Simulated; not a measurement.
# Relaxation around As on the F site in MgF₂

As on the F site in MgF₂, a crystal with space group P4₂/mnm: neutral, in a supercell of 72 atoms whose total spin moment was set to 2 μB. The atoms were relaxed with PBEsol.

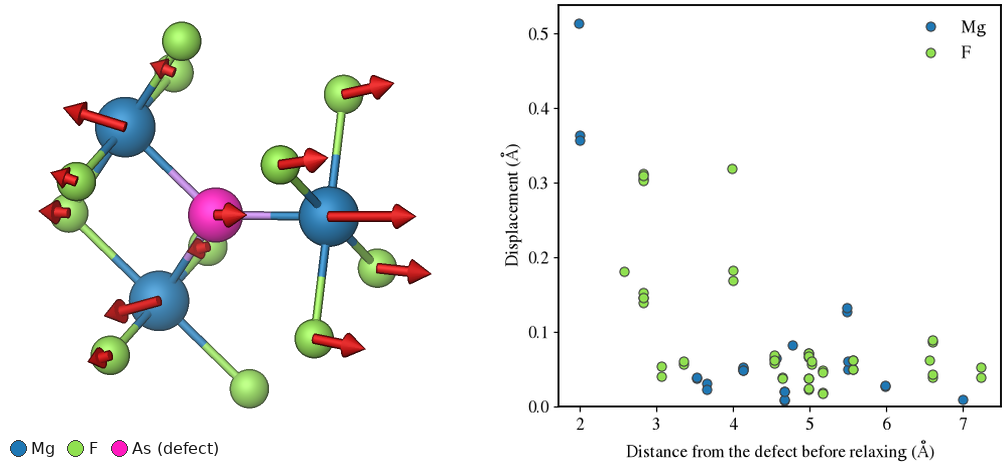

Left: the surroundings of the defect before relaxing, with arrows 3 times as long as the displacements. Right: how far each other atom moves.

The nearest neighbours of the As atom are three Mg. Their distance from it grows from 2.00 to 2.41 Å on average. They don't all do so alike: afterwards they lie between 2.31 and 2.45 Å away. As itself leaves the site's centre by 0.19 Å. The largest displacement of another atom is 0.51 Å; beyond 4.6 Å, half the shortest distance between a defect and its periodic image, no atom moves by more than 0.14 Å.

Cost of the run (relaxation of atoms, PBEsol, spin-polarised, Mg24AsF47, 72 atoms, k-mesh 1×1×1, cutoff 420 eV): 3.6 min of wall time on 4 threads of Arm Neoverse V1, shared host.
